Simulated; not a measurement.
# How the valence spectrum of BaTe changes with photon energy

BaTe (space group Fm3̄m, No. 225), with a = 6.820 Å. An r²SCAN calculation by the program (a plane-wave cutoff of 500 eV and 8 × 8 × 8 k-points); the density of states was taken on 12 × 12 × 12 k-points. Each shell's density of states is weighted with its atomic cross section and broadened (Gaussian of 0.45 eV, Lorentzian of 0.1 eV).

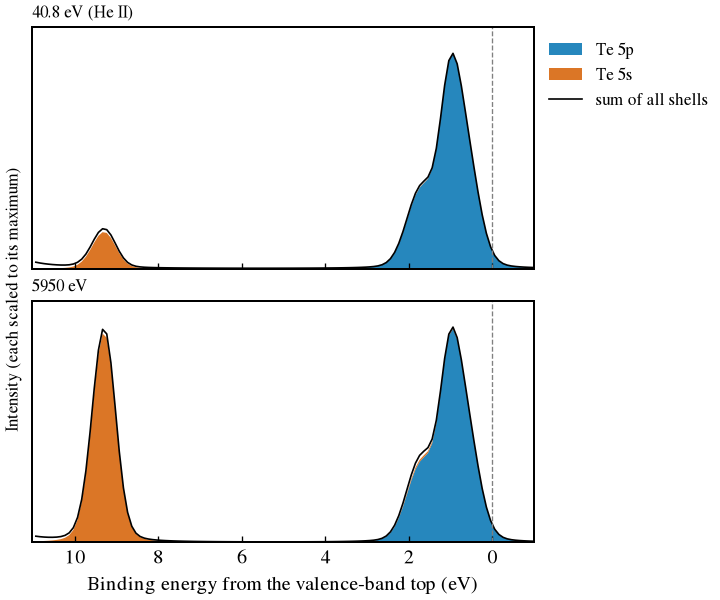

At 40.8 eV the plotted intensity is mostly Te 5p (86 %). At 5950 eV the plotted intensity is a mix of Te 5p (59 %) and Te 5s (37 %). The share of Te 5s grows the most on going to the higher photon energy. Between 40.8 and 5950 eV the cross section per electron falls by a factor of 4900 for Te 5p and of 850 for Te 5s. Other strong lines lie outside the plot: Ba 5p at 12.3 eV and Ba 5s at 27.4 eV (with 5950 eV photons). Spin–orbit coupling, left out here, splits the Ba 5p line.

The levels are Kohn–Sham ones, so measured peaks can lie elsewhere, and satellites and background are missing. Spin–orbit coupling is left out; with Te it would split and shift some states.

The run (SCF, bands and DOS, r2SCAN, BaTe, 2 atoms, k-mesh 8×8×8, cutoff 500 eV, dense mesh 12×12×12) took 11 s on 2 threads of Arm Neoverse V2, shared host.
